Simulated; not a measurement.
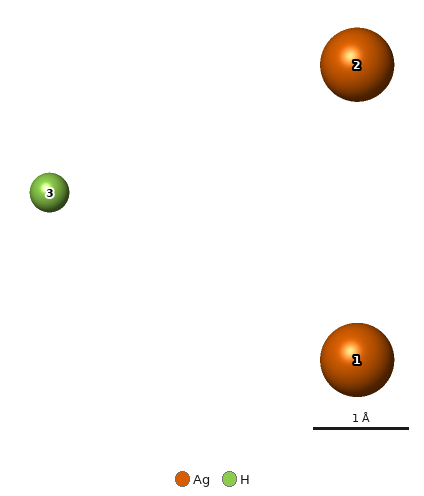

The structure (ball-and-stick view, seen at a tilt; atoms are numbered from 1 in the order of the input).

## Single-point calculation of Ag2H (charge +1)

System: Ag2H, charge +1, multiplicity 5.
Method: UKS r2SCAN-D4/def2-TZVP.

The geometry comes from this level: PBE0-D4/def2-TZVP.

Input:
```yaml
crystal:
  periodic: [false, false, false]
  atoms:
    - {symbol: Ag, position_ang: [1.973586, 0.008581, -0.183206]}
    - {symbol: Ag, position_ang: [-0.630372, 1.484842, -1.151758]}
    - {symbol: H, position_ang: [-1.343215, -1.493434, 1.334973]}
basis:
  gaussian: {orbitals: def2-TZVP, initial_orbitals: start.molden}
total_charge: 1
magnetization: {spin_polarized: true, initial_magnetization: 4}
hamiltonian: {xc: r2scan, dispersion: d4}
scf: {omitted_lower_state_checks: [starts]}
output: {orbitals: {seedname: orbitals}}
```

Command:
```bash
dft run in.yaml --threads 4 --pin off --events-out ev --progress --plain --max-ram 3916MiB
```

The program's output:
```
Functional definition: r2SCAN
  name "r2SCAN"
  cite "Furness, Kaplan, Ning, Perdew & Sun, J. Phys. Chem. Lett. 11, 8208 (2020) doi:10.1021/acs.jpclett.0c02405"
  cite "Furness, Kaplan, Ning, Perdew & Sun, J. Phys. Chem. Lett. 11, 9248 (2020) doi:10.1021/acs.jpclett.0c03077"
  parent r2scan
  parameter k0 = 0.174
  parameter k1 = 0.065
  parameter a1 = 4.9479
  exchange = r2scan_x(k0 = k0, k1 = k1, a1 = a1)
  correlation = r2scan_c
these checks for a lower state are left out or cut short: starts
750 factors; their error is unknown
mean field evaluation 1: about -8003.9494 eV, gradient 2.7e0 eV
mean field evaluation 2: about -8003.9887 eV, gradient 5.0e-2 eV
mean field evaluation 4: about -8003.9903 eV, gradient 1.8e-4 eV
mean field evaluation 8: about -8003.9903 eV, gradient 2.3e-5 eV
mean field -8003.99033882 eV, -294.1412196522 hartree, gradient 3.8e-6 eV, S^2 6.002895; 0 other end points of the search recorded, 0 dependent functions left out
reference -8003.99036367 eV, -294.1412205655 hartree; 21, 17 occupied and 65, 69 virtual orbitals, 750 factors
Total energy: -8004.00453498 eV, -294.1417413513 hartree
Checks for a lower state left out: starts
```

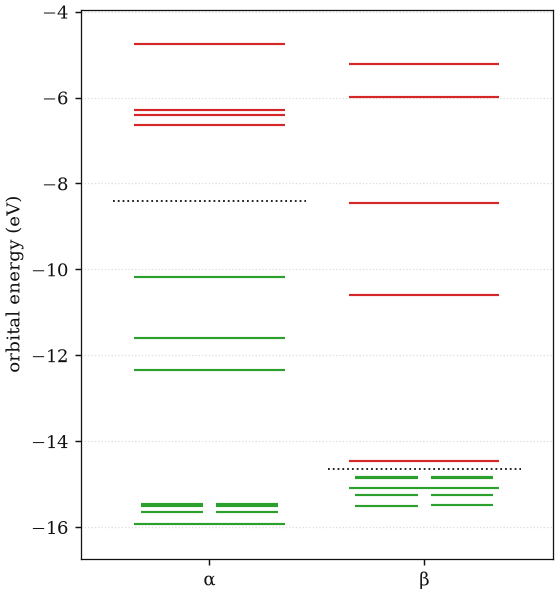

Orbital energies near the frontier for α and β spins; the dotted line parts filled from empty levels, and levels within 0.02 eV of each other stand side by side. α: highest filled −10.18 eV, lowest empty −6.65 eV, 3.53 eV apart; β: highest filled −14.82 eV, lowest empty −14.47 eV, 0.35 eV apart.

Results in brief:

- outcome: converged
- total energy: −8004.0045 eV
- mean-field energy: −8003.9904 eV
- dispersion energy: −0.0142 eV
- ⟨S²⟩: 6.003
- SCF solution under orbital rotations: stable
- HOMO (either spin): −10.18 eV
- LUMO (either spin): −14.47 eV
- hardware: 4 threads of Arm Neoverse V2, 23 GiB of memory available, shared host
- wall time: 6 s (CPU time 22 s)
- peak memory: 0.25 GiB
